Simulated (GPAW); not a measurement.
**Cost against accuracy in the optics of CaS (Oldhamite)**

How far do the settings move the optical read-outs of CaS (Oldhamite)? The cell comes from an older database entry, whose edges can differ from later determinations, mostly by under a per cent.

Main program and level: GPAW 26.7.0; DFT, PBE, plane-wave PAW (GPAW data sets), scalar-relativistic, RPA, optical limit.

The database entry behind the starting cell differs from later determinations by our own check (0.1 to 0.3 % short, probably kX units), so it need not match the best structure at ambient conditions.

**1. The starting structure**

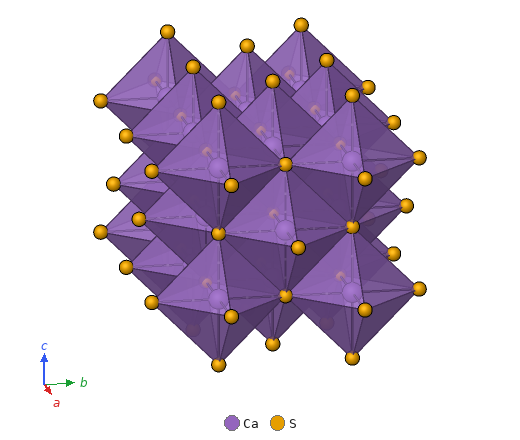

The starting structure, seen slightly off an axis (calcium purple, sulfur orange). 2×1×1 cells are drawn. This picture shows the conventional cell, with its axes. Some periodic images of atoms are drawn too.

As a file:

```xyz
2
Lattice="0.0000 2.8430 2.8430 2.8430 0.0000 2.8430 2.8430 2.8430 0.0000" Properties=species:S:1:pos:R:3 pbc="T T T"
Ca    0.0000    0.0000    0.0000
S     2.8430    2.8430    2.8430
```

**2. Bands for the response**

At the fixed density, many empty bands are solved on the mesh of the response, since the spectrum sums over them.

This step: DFT, PBE, plane-wave PAW (GPAW data sets), scalar-relativistic, bands at fixed density (GPAW 26.7.0).

Input file nscf.py:

```python
from ase.dft.bandgap import bandgap
from gpaw import GPAW, FermiDirac

calc = GPAW('gs.gpw').fixed_density(kpts={'size': (11, 11, 11), 'gamma': True}, nbands=49, convergence={'bands': 43},
                                    occupations=FermiDirac(0.001), txt='nscf.txt')
print('gap (eV)', bandgap(calc, output=None)[0])
print('direct gap (eV)', bandgap(calc, direct=True, output=None)[0])
print('top band over the Fermi level (eV)', min(calc.get_eigenvalues(kpt=k)[42] for k in range(len(calc.get_ibz_k_points()))) - calc.get_fermi_level())
calc.write('full.gpw', mode='all')
```

Run with:

```sh
$ OMP_NUM_THREADS=1 python nscf.py
```

Numbers of over 12 decimals in the logs are rounded to 6 here.

The program printed:

```text
Diagonalizing LCAO Hamiltonian
Converting LCAO to pw mode
convergence criteria:
- Maximum integral of absolute [eigenst]ate change: 4e-08 eV^2 / valence electron
maximum number of iterations: 150

SCF iterations
|iter     |      energy | eigst |  dens |
|iter:   1||             | +3.89 |       |
|iter:   2||             | +2.51 |       |
|iter:   3||             | +1.42 |       |
[...]
|iter:  14||             | -7.08 |       |
|iter:  15||             | -7.35 |       |
|iter:  16||             | -7.60c|       |
SCF steps: 16
  __  _  _
 | _ |_)|_||  |
 |__||  | ||/\| - 26.7.0

Versions:
  Python: 3.12.14
  ASE:    3.29.0
  Numpy:  2.5.5
  Scipy:  1.18.1
  Libxc:  7.0.0

Input parameters:
  mode=PW(ecut=500.0),
  convergence={'bands': 43},
  gpts=array([21, 21, 21]),
  kpts=MonkhorstPack(size=(11, 11, 11), gamma=True),
  maxiter=150,
  nbands=49,
  occupations=Occupations(name='fermi-dirac', width=0.001, fixmagmom=False),
  parallel={},
  xc=XC(name='PBE')

--- standard output ---
gap (eV) 2.400317
direct gap (eV) 3.203351
top band over the Fermi level (eV) 36.877943
```

Elapsed: 91 s, on 1 thread of Arm Neoverse V1, shared host; peak memory 0.2 GiB.

This step gave:

```
gap on the k-mesh      : 2.400 eV
direct gap on the mesh : 3.203 eV
```

**3. Dielectric function, RPA**

Local fields let the induced charge screen the field inside the cell, which as a rule lowers ε, most along directions where the density is uneven.

This step: DFT, PBE, plane-wave PAW (GPAW data sets), scalar-relativistic, RPA, optical limit (GPAW 26.7.0).

Input file df.py:

```python
from gpaw.response.df import DielectricFunction

df = DielectricFunction('full.gpw', frequencies={'type': 'nonlinear', 'domega0': 0.03, 'omega2': 8},
                        ecut=50,
                        eta=0.15,
                        nbands=43,
                        txt='df.txt')
for direction in ['x']:
    df.get_dielectric_function(xc='RPA', direction=direction, filename=f'df_{direction}.csv')
```

Run with:

```sh
$ OMP_NUM_THREADS=1 python df.py
```

The program printed:

```text
Using integrator: PointIntegrator
NonLinearFrequencyDescriptor(from 0.000 to 81.130 eV, 521 points)
Nonperiodic BCs:  [False False False]
Using integrator: PointIntegrator
NonLinearFrequencyDescriptor(from 0.000 to 81.130 eV, 521 points)
Nonperiodic BCs:  [False False False]

Calculating chi0 body with:
    Ground state adapter containing:
    Number of spins: 1
    Number of kpoints: 1331
    Number of irreducible kpoints: 56
    Number of completely occupied states: 8
    Number of partially occupied states: 8

    Linear response parametrization:
    q_c: [0.0, 0.0, 0.0]
[...]
Calculating chi0 optical extensions with:
    Ground state adapter containing:
    Number of spins: 1
    Number of kpoints: 1331
    Number of irreducible kpoints: 56
    Number of completely occupied states: 8
    Number of partially occupied states: 8

    Linear response parametrization:
    Number of frequency points: 521
    Planewave cutoff: 50.0
    Number of bands: 43
    Number of planewaves: 27
    Broadening (eta): 0.15
Integrating chi0 head and wings.

Symmetries of q_c:
    Direct symmetries (Uq -> q): 48
    Indirect symmetries (TUq -> q): 0
In total 48 allowed symmetries.

56 groups of equivalent kpoints. 95.792637% reduction.

Integral kind: spectral function wings
```

Wall time 11 s (1 thread); peak memory 0.22 GiB.

Numbers from this step:

| Quantity | Value |
| --- | --- |
| electronic dielectric constant ε∞, mean over x, y and z (by symmetry where fewer were run) | 4.694 |
| main peak of Im epsilon, first axis | 5.928 eV |

Values under the direct gap are tails of Lorentzian lines. The Im ε, E ∥ x by photon energy; read off at these points:

| photon energy (eV) | Im ε, E ∥ x |
| --- | --- |
| 0.0 | 0 |
| 1.0 | 0.0347 |
| 2.0 | 0.0961 |
| 3.0 | 0.456 |
| 4.0 | 3.09 |
| 5.0 | 5.12 |
| 5.3 | 5.49 |
| 6.0 | 6.49 |
| 6.6 | 6.35 |
| 7.0 | 5.42 |
| 7.4 | 6.12 |
| 8.0 | 4.66 |
| 9.0 | 2.80 |
| 10.0 | 1.37 |
| 11.0 | 1.29 |
| 12.0 | 1.85 |
| 12.2 | 1.89 |
| 13.0 | 1.19 |

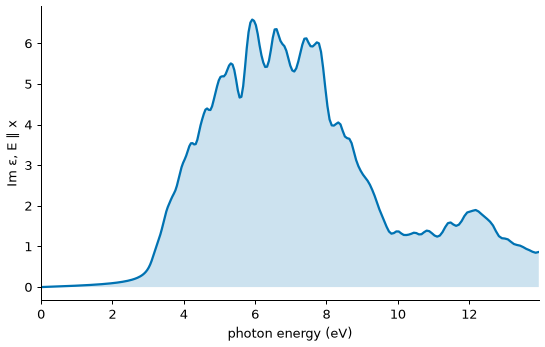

Im ε, E ∥ x against photon energy.

The most distinct maxima of the Im ε, E ∥ x lie at 5.32, 5.92, 6.60 and 7.44 eV, the highest at 5.92 eV. 

**4. Scissors of 0.4 eV**

The gap is opened by hand; the transitions move up and the static response falls.

Changes to df.py since step 3:

```diff
@@ -6,2 +6,3 @@
                         nbands=43,
+                        eshift=0.4,
                         txt='df.txt')
```

Run with:

```sh
$ OMP_NUM_THREADS=1 python df.py
```

The program printed:

```text
Using integrator: PointIntegrator
NonLinearFrequencyDescriptor(from 0.000 to 81.130 eV, 521 points)
Nonperiodic BCs:  [False False False]
Using integrator: PointIntegrator
NonLinearFrequencyDescriptor(from 0.000 to 81.130 eV, 521 points)
Nonperiodic BCs:  [False False False]

Calculating chi0 body with:
    Ground state adapter containing:
    Number of spins: 1
    Number of kpoints: 1331
    Number of irreducible kpoints: 56
    Number of completely occupied states: 8
    Number of partially occupied states: 8

    Linear response parametrization:
    q_c: [0.0, 0.0, 0.0]
[...]
Calculating chi0 optical extensions with:
    Ground state adapter containing:
    Number of spins: 1
    Number of kpoints: 1331
    Number of irreducible kpoints: 56
    Number of completely occupied states: 8
    Number of partially occupied states: 8

    Linear response parametrization:
    Number of frequency points: 521
    Planewave cutoff: 50.0
    Number of bands: 43
    Number of planewaves: 27
    Broadening (eta): 0.15
Integrating chi0 head and wings.

Symmetries of q_c:
    Direct symmetries (Uq -> q): 48
    Indirect symmetries (TUq -> q): 0
In total 48 allowed symmetries.

56 groups of equivalent kpoints. 95.792637% reduction.

Integral kind: spectral function wings
```

Run time: 12 s. Hardware: 1 thread; peak memory 0.22 GiB.

This step gave:

| Property | Result |
| --- | --- |
| electronic dielectric constant ε∞, mean over x, y and z (by symmetry where fewer were run) | 4.485 |
| main peak of Im epsilon, first axis | 6.329 eV |

The runs together. Im ε against photon energy; read off at these points:

| photon energy (eV) | base run | scissors of 0.4 eV |
| --- | --- | --- |
| 0.0 | 0 | 0 |
| 1.0 | 0.0347 | 0.0272 |
| 2.0 | 0.0961 | 0.0700 |
| 3.0 | 0.456 | 0.199 |
| 4.0 | 3.09 | 2.08 |
| 5.0 | 5.12 | 4.35 |
| 5.3 | 5.49 | 4.83 |
| 6.0 | 6.49 | 4.70 |
| 6.3 | 5.42 | 6.57 |
| 6.6 | 6.35 | 5.62 |
| 7.0 | 5.42 | 6.36 |
| 7.4 | 6.12 | 5.44 |
| 8.0 | 4.66 | 5.93 |
| 9.0 | 2.80 | 3.67 |
| 10.0 | 1.37 | 1.68 |
| 11.0 | 1.29 | 1.31 |
| 12.0 | 1.85 | 1.53 |
| 12.2 | 1.89 | 1.65 |
| 13.0 | 1.19 | 1.60 |

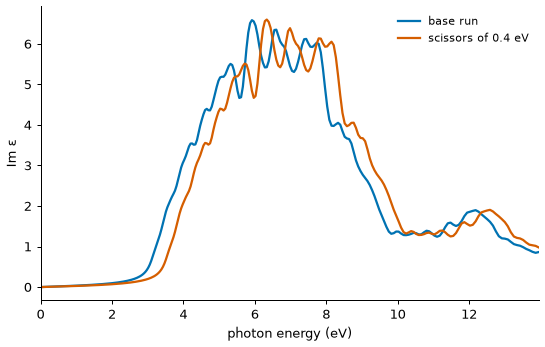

Im ε against photon energy.

ε∞ goes from 4.69 to 4.49 and the main peak goes from 5.93 to 6.33 eV, at about the same cost with the bands' step included (this step alone took 12 s, against 11 s).

The most distinct maxima of the Im ε (base run) lie at 5.32, 5.92, 6.60 and 7.44 eV, the highest at 5.92 eV. 

**5. Scissors of 0.8 eV**

A scissors shift moves all empty bands up rigidly, as a cheap stand-in for the quasiparticle correction.

Changes to df.py since step 4:

```diff
@@ -6,3 +6,3 @@
                         nbands=43,
-                        eshift=0.4,
+                        eshift=0.8,
                         txt='df.txt')
```

Run with:

```sh
$ OMP_NUM_THREADS=1 python df.py
```

The program printed:

```text
Using integrator: PointIntegrator
NonLinearFrequencyDescriptor(from 0.000 to 81.130 eV, 521 points)
Nonperiodic BCs:  [False False False]
Using integrator: PointIntegrator
NonLinearFrequencyDescriptor(from 0.000 to 81.130 eV, 521 points)
Nonperiodic BCs:  [False False False]

Calculating chi0 body with:
    Ground state adapter containing:
    Number of spins: 1
    Number of kpoints: 1331
    Number of irreducible kpoints: 56
    Number of completely occupied states: 8
    Number of partially occupied states: 8

    Linear response parametrization:
    q_c: [0.0, 0.0, 0.0]
[...]
Calculating chi0 optical extensions with:
    Ground state adapter containing:
    Number of spins: 1
    Number of kpoints: 1331
    Number of irreducible kpoints: 56
    Number of completely occupied states: 8
    Number of partially occupied states: 8

    Linear response parametrization:
    Number of frequency points: 521
    Planewave cutoff: 50.0
    Number of bands: 43
    Number of planewaves: 27
    Broadening (eta): 0.15
Integrating chi0 head and wings.

Symmetries of q_c:
    Direct symmetries (Uq -> q): 48
    Indirect symmetries (TUq -> q): 0
In total 48 allowed symmetries.

56 groups of equivalent kpoints. 95.792637% reduction.

Integral kind: spectral function wings
```

The job ended after 12 s (1 thread; peak memory 0.22 GiB).

Read-outs, printed or worked out from the files:

* electronic dielectric constant ε∞, mean over x, y and z (by symmetry where fewer were run): 4.302
* main peak of Im epsilon, first axis: 6.730 eV

The runs together. The Im ε by photon energy; read off at these points:

| photon energy (eV) | base run | scissors of 0.8 eV |
| --- | --- | --- |
| 0.0 | 0 | 0 |
| 1.0 | 0.0347 | 0.0219 |
| 2.0 | 0.0961 | 0.0535 |
| 3.0 | 0.456 | 0.126 |
| 4.0 | 3.09 | 0.925 |
| 5.0 | 5.12 | 3.55 |
| 5.3 | 5.49 | 4.10 |
| 6.0 | 6.49 | 5.33 |
| 6.6 | 6.35 | 6.18 |
| 6.7 | 6.09 | 6.57 |
| 7.0 | 5.42 | 5.64 |
| 7.4 | 6.12 | 6.36 |
| 8.0 | 4.66 | 5.55 |
| 9.0 | 2.80 | 3.99 |
| 10.0 | 1.37 | 2.56 |
| 11.0 | 1.29 | 1.30 |
| 12.0 | 1.85 | 1.31 |
| 12.2 | 1.89 | 1.58 |
| 13.0 | 1.19 | 1.91 |

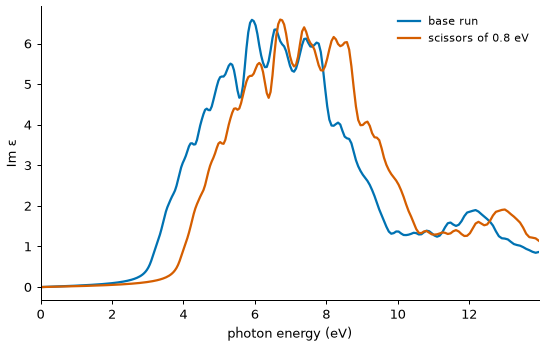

Im ε, plotted against photon energy.

ε∞ goes from 4.69 to 4.30 and the main peak goes from 5.93 to 6.73 eV, at about the same cost with the bands' step included (this step alone took 12 s, against 11 s).

**6. Scissors of 1.2 eV**

Changes to df.py since step 5:

```diff
@@ -6,3 +6,3 @@
                         nbands=43,
-                        eshift=0.8,
+                        eshift=1.2,
                         txt='df.txt')
```

Run with:

```sh
$ OMP_NUM_THREADS=1 python df.py
```

The program printed:

```text
Using integrator: PointIntegrator
NonLinearFrequencyDescriptor(from 0.000 to 81.130 eV, 521 points)
Nonperiodic BCs:  [False False False]
Using integrator: PointIntegrator
NonLinearFrequencyDescriptor(from 0.000 to 81.130 eV, 521 points)
Nonperiodic BCs:  [False False False]

Calculating chi0 body with:
    Ground state adapter containing:
    Number of spins: 1
    Number of kpoints: 1331
    Number of irreducible kpoints: 56
    Number of completely occupied states: 8
    Number of partially occupied states: 8

    Linear response parametrization:
    q_c: [0.0, 0.0, 0.0]
[...]
Calculating chi0 optical extensions with:
    Ground state adapter containing:
    Number of spins: 1
    Number of kpoints: 1331
    Number of irreducible kpoints: 56
    Number of completely occupied states: 8
    Number of partially occupied states: 8

    Linear response parametrization:
    Number of frequency points: 521
    Planewave cutoff: 50.0
    Number of bands: 43
    Number of planewaves: 27
    Broadening (eta): 0.15
Integrating chi0 head and wings.

Symmetries of q_c:
    Direct symmetries (Uq -> q): 48
    Indirect symmetries (TUq -> q): 0
In total 48 allowed symmetries.

56 groups of equivalent kpoints. 95.792637% reduction.

Integral kind: spectral function wings
```

The job ended after 12 s (1 thread; peak memory 0.22 GiB).

Numbers from this step:

```
electronic dielectric constant ε∞, mean over x, y and z (by symmetry where fewer were run) : 4.140
main peak of Im epsilon, first axis                                                        : 7.127 eV
```

The runs together. Im ε against photon energy; read off at these points:

| photon energy (eV) | base run | scissors of 1.2 eV |
| --- | --- | --- |
| 0.0 | 0 | 0 |
| 1.0 | 0.0347 | 0.0180 |
| 2.0 | 0.0961 | 0.0424 |
| 3.0 | 0.456 | 0.0898 |
| 4.0 | 3.09 | 0.284 |
| 5.0 | 5.12 | 2.50 |
| 5.3 | 5.49 | 3.34 |
| 6.0 | 6.49 | 4.50 |
| 6.6 | 6.35 | 5.41 |
| 7.0 | 5.42 | 6.17 |
| 7.2 | 5.52 | 6.52 |
| 7.4 | 6.12 | 5.66 |
| 8.0 | 4.66 | 5.98 |
| 9.0 | 2.80 | 5.99 |
| 10.0 | 1.37 | 3.25 |
| 11.0 | 1.29 | 1.35 |
| 12.0 | 1.85 | 1.40 |
| 12.2 | 1.89 | 1.30 |
| 13.0 | 1.19 | 1.66 |

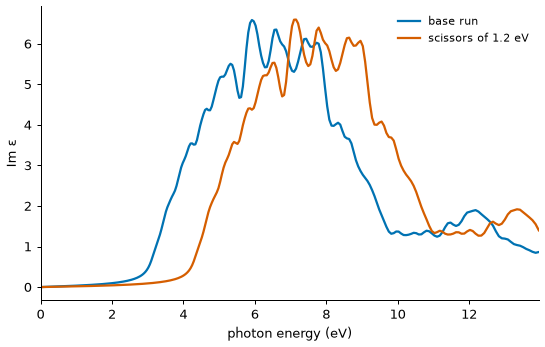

Im ε against photon energy.

ε∞ goes from 4.69 to 4.14 and the main peak goes from 5.93 to 7.13 eV, at about the same cost with the bands' step included (this step alone took 12 s, against 11 s).

The most distinct maxima of the Im ε (base run) lie at 5.32, 5.92, 6.60 and 7.44 eV, the highest at 5.92 eV. 

**7. Scissors of 1.6 eV**

Changes to df.py since step 6:

```diff
@@ -6,3 +6,3 @@
                         nbands=43,
-                        eshift=1.2,
+                        eshift=1.6,
                         txt='df.txt')
```

Run with:

```sh
$ OMP_NUM_THREADS=1 python df.py
```

The program printed:

```text
Using integrator: PointIntegrator
NonLinearFrequencyDescriptor(from 0.000 to 81.130 eV, 521 points)
Nonperiodic BCs:  [False False False]
Using integrator: PointIntegrator
NonLinearFrequencyDescriptor(from 0.000 to 81.130 eV, 521 points)
Nonperiodic BCs:  [False False False]

Calculating chi0 body with:
    Ground state adapter containing:
    Number of spins: 1
    Number of kpoints: 1331
    Number of irreducible kpoints: 56
    Number of completely occupied states: 8
    Number of partially occupied states: 8

    Linear response parametrization:
    q_c: [0.0, 0.0, 0.0]
[...]
Calculating chi0 optical extensions with:
    Ground state adapter containing:
    Number of spins: 1
    Number of kpoints: 1331
    Number of irreducible kpoints: 56
    Number of completely occupied states: 8
    Number of partially occupied states: 8

    Linear response parametrization:
    Number of frequency points: 521
    Planewave cutoff: 50.0
    Number of bands: 43
    Number of planewaves: 27
    Broadening (eta): 0.15
Integrating chi0 head and wings.

Symmetries of q_c:
    Direct symmetries (Uq -> q): 48
    Indirect symmetries (TUq -> q): 0
In total 48 allowed symmetries.

56 groups of equivalent kpoints. 95.792637% reduction.

Integral kind: spectral function wings
```

Run time: 12 s. Hardware: 1 thread; peak memory 0.22 GiB.

Numbers from this step:

| Property | Result |
| --- | --- |
| electronic dielectric constant ε∞, mean over x, y and z (by symmetry where fewer were run) | 3.995 |
| main peak of Im epsilon, first axis | 7.528 eV |

The runs together. Table of Im ε by photon energy; read off at these points:

| photon energy (eV) | base run | scissors of 1.6 eV |
| --- | --- | --- |
| 0.0 | 0 | 0 |
| 1.0 | 0.0347 | 0.0150 |
| 2.0 | 0.0961 | 0.0344 |
| 3.0 | 0.456 | 0.0681 |
| 4.0 | 3.09 | 0.161 |
| 5.0 | 5.12 | 1.50 |
| 5.3 | 5.49 | 2.28 |
| 6.0 | 6.49 | 3.74 |
| 6.6 | 6.35 | 5.15 |
| 7.0 | 5.42 | 5.41 |
| 7.4 | 6.12 | 6.17 |
| 7.6 | 5.92 | 6.53 |
| 8.0 | 4.66 | 5.68 |
| 9.0 | 2.80 | 6.14 |
| 10.0 | 1.37 | 4.02 |
| 11.0 | 1.29 | 2.15 |
| 12.0 | 1.85 | 1.35 |
| 12.2 | 1.89 | 1.32 |
| 13.0 | 1.19 | 1.59 |

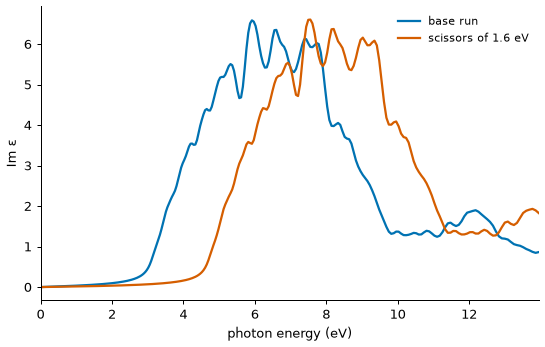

Im ε against photon energy.

ε∞ goes from 4.69 to 3.99 and the main peak goes from 5.93 to 7.53 eV, at about the same cost with the bands' step included (this step alone took 12 s, against 11 s).

**8. Scissors of 2 eV**

Changes to df.py since step 7:

```diff
@@ -6,3 +6,3 @@
                         nbands=43,
-                        eshift=1.6,
+                        eshift=2.0,
                         txt='df.txt')
```

Run with:

```sh
$ OMP_NUM_THREADS=1 python df.py
```

The program printed:

```text
Using integrator: PointIntegrator
NonLinearFrequencyDescriptor(from 0.000 to 81.130 eV, 521 points)
Nonperiodic BCs:  [False False False]
Using integrator: PointIntegrator
NonLinearFrequencyDescriptor(from 0.000 to 81.130 eV, 521 points)
Nonperiodic BCs:  [False False False]

Calculating chi0 body with:
    Ground state adapter containing:
    Number of spins: 1
    Number of kpoints: 1331
    Number of irreducible kpoints: 56
    Number of completely occupied states: 8
    Number of partially occupied states: 8

    Linear response parametrization:
    q_c: [0.0, 0.0, 0.0]
[...]
Calculating chi0 optical extensions with:
    Ground state adapter containing:
    Number of spins: 1
    Number of kpoints: 1331
    Number of irreducible kpoints: 56
    Number of completely occupied states: 8
    Number of partially occupied states: 8

    Linear response parametrization:
    Number of frequency points: 521
    Planewave cutoff: 50.0
    Number of bands: 43
    Number of planewaves: 27
    Broadening (eta): 0.15
Integrating chi0 head and wings.

Symmetries of q_c:
    Direct symmetries (Uq -> q): 48
    Indirect symmetries (TUq -> q): 0
In total 48 allowed symmetries.

56 groups of equivalent kpoints. 95.792637% reduction.

Integral kind: spectral function wings
```

Run time: 12 s. Hardware: 1 thread; peak memory 0.22 GiB.

Numbers from this step:

```
electronic dielectric constant ε∞, mean over x, y and z (by symmetry where fewer were run) : 3.864
main peak of Im epsilon, first axis                                                        : 7.933 eV
```

The runs together. The Im ε by photon energy; read off at these points:

| photon energy (eV) | base run | scissors of 2 eV |
| --- | --- | --- |
| 0.0 | 0 | 0 |
| 1.0 | 0.0347 | 0.0126 |
| 2.0 | 0.0961 | 0.0285 |
| 3.0 | 0.456 | 0.0538 |
| 4.0 | 3.09 | 0.110 |
| 5.0 | 5.12 | 0.471 |
| 5.3 | 5.49 | 1.19 |
| 6.0 | 6.49 | 3.13 |
| 6.6 | 6.35 | 4.39 |
| 7.0 | 5.42 | 5.15 |
| 7.4 | 6.12 | 5.41 |
| 8.0 | 4.66 | 6.54 |
| 9.0 | 2.80 | 5.47 |
| 10.0 | 1.37 | 4.71 |
| 11.0 | 1.29 | 2.83 |
| 12.0 | 1.85 | 1.39 |
| 12.2 | 1.89 | 1.30 |
| 13.0 | 1.19 | 1.31 |

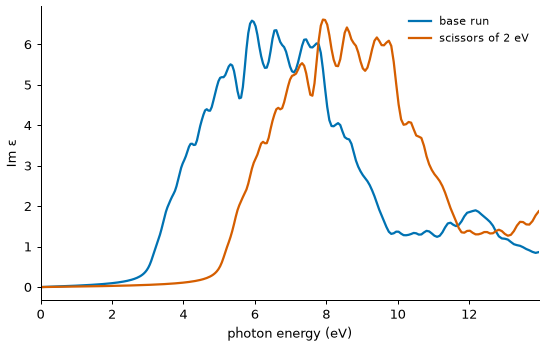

Im ε, plotted against photon energy.

ε∞ goes from 4.69 to 3.86 and the main peak goes from 5.93 to 7.93 eV, at about the same cost with the bands' step included (this step alone took 12 s, against 11 s).

**9. The ladder**

Times include the step that made the bands; memory is that of the last step alone.

Times are for 1 thread of Arm Neoverse V1, shared host. Results by setting:

| no. | run | electronic dielectric constant ε∞, mean over x, y and z (by symmetry where fewer were run) | main peak of Im epsilon, first axis (eV) | time | memory (GiB) |
| --- | --- | --- | --- | --- | --- |
| 1 | dielectric function, RPA | 4.694 | 5.928 | 1.7 min | 0.22 |
| 2 | scissors of 0.4 eV | 4.485 | 6.329 | 1.7 min | 0.22 |
| 3 | scissors of 0.8 eV | 4.302 | 6.730 | 1.7 min | 0.22 |
| 4 | scissors of 1.2 eV | 4.140 | 7.127 | 1.7 min | 0.22 |
| 5 | scissors of 1.6 eV | 3.995 | 7.528 | 1.7 min | 0.22 |
| 6 | scissors of 2 eV | 3.864 | 7.933 | 1.7 min | 0.22 |

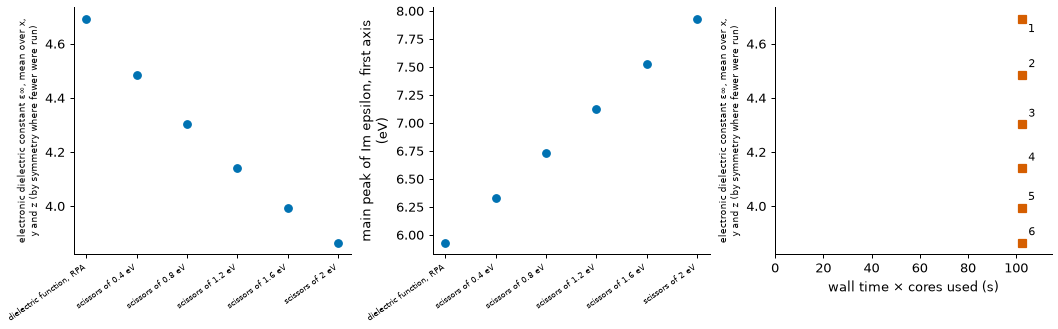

The series as plots; the last panel sets the first result against cost, with the runs numbered as in the table.

**10. Outcome**

```yaml
electronic_dielectric_constant_eps_infinity_mean_over_x_y_and_z_by_symmetry_where_fewer_were_run_rpa: 4.69
main_peak_of_im_epsilon_first_axis: 5.93 eV
```

**Reading.** ε∞ moves most in “scissors of 2 eV” (-18 %), “scissors of 1.6 eV” (-15 %) and “scissors of 1.2 eV” (-12 %). On the mesh the gap is 2.40 eV and the least direct gap 3.20 eV, so on this mesh the band edges lie at different points. Across the runs of step 9 the electronic dielectric constant ε∞, mean over x, y and z (by symmetry where fewer were run) runs from 3.86 (scissors of 2 eV) to 4.69 (dielectric function, RPA). Excitons and phonon-assisted transitions are missing; PBE gaps are as a rule too small, which pulls the onset down and ε∞ up. The sum runs over mesh points, so small or evenly spaced maxima can still be ripples of the mesh.

[Machine, clock and banner lines and Python warnings are left out of the logs.]

[Logs are printed without paths, hosts, clocks, repeated set-up lines and the standing remarks that a program may print on its own settings, such as how far it seeks lower states.]

[Hosts, paths, dates, database ids (printed as entryN), source tags and the programs' standing remarks are cut or masked in the printed files.]
